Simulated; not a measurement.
# BaF₂: Seebeck coefficient, conductivity and power factor with holes

Frankdicksonite (BaF₂) in the cubic space group Fm3̄m, with a = 6.200 Å, at 600 K. Bands from Quantum ESPRESSO (PBE and spin–orbit coupling, 12 × 12 × 12 k-points) were interpolated to a fine mesh. The Boltzmann equation is solved for rigid bands with a constant relaxation time τ.

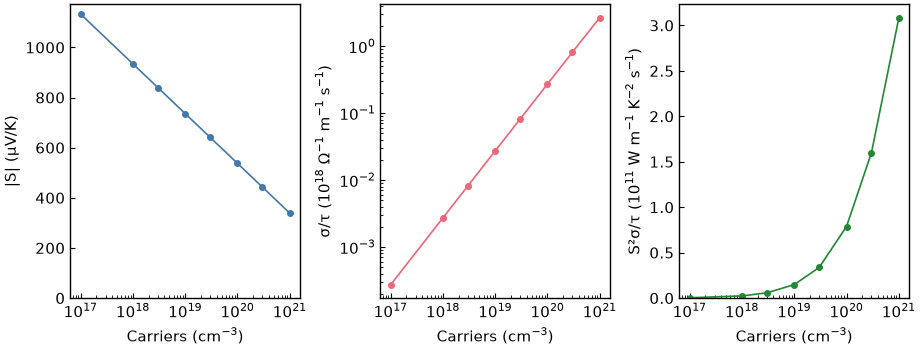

|S| falls with doping while the conductivity rises, so their combination S²σ has a best doping. Here S²σ/τ still rises at 10²¹ cm⁻³, the heaviest doping shown, where |S| is 339 µV/K. To turn this into a power factor one needs τ, which these bands don't give: with τ = 10 fs it would be 31 µW cm⁻¹ K⁻². A crystal with so wide a gap can hardly be doped like this; the curves show what its bands alone would give.

Unless a measurement is named, the values are calculated.

Wall times in the study that this comes from, which may hold more runs than are used here (Quantum ESPRESSO's pw.x, BaF2, 3 atoms, cutoff 84 Ry), all on 4 MPI ranks of Intel Xeon Platinum 8259CL at 2.50GHz (Skylake/Cascade Lake), shared host:

| run | level | k-mesh | dense mesh | runs | wall time |
| --- | --- | --- | --- | --- | --- |
| SCF | PBE | 6×6×6 | – | 5 | 16 to 28 s each |
| states at fixed density | PBE | 14×14×14 | 14×14×14 | 1 | 46 s |
| bands at fixed density | PBE | – | – | 9 | 5.6 to 76 s each |
| relaxation of atoms | PBE | 6×6×6 | – | 2 | 1.8 to 2 min each |
| SCF | PBE, spin-orbit | 6×6×6 | – | 1 | 61 s |
| states at fixed density | PBE, spin-orbit | 12×12×12 | 12×12×12 | 1 | 2.3 min |
| bands at fixed density | PBE, spin-orbit | – | – | 3 | 67 s to 5.7 min each |

Each time is that of one step. Some steps read the files of earlier runs, which need not all be listed here.

[This study's Quantum ESPRESSO runs used version 7.5.]
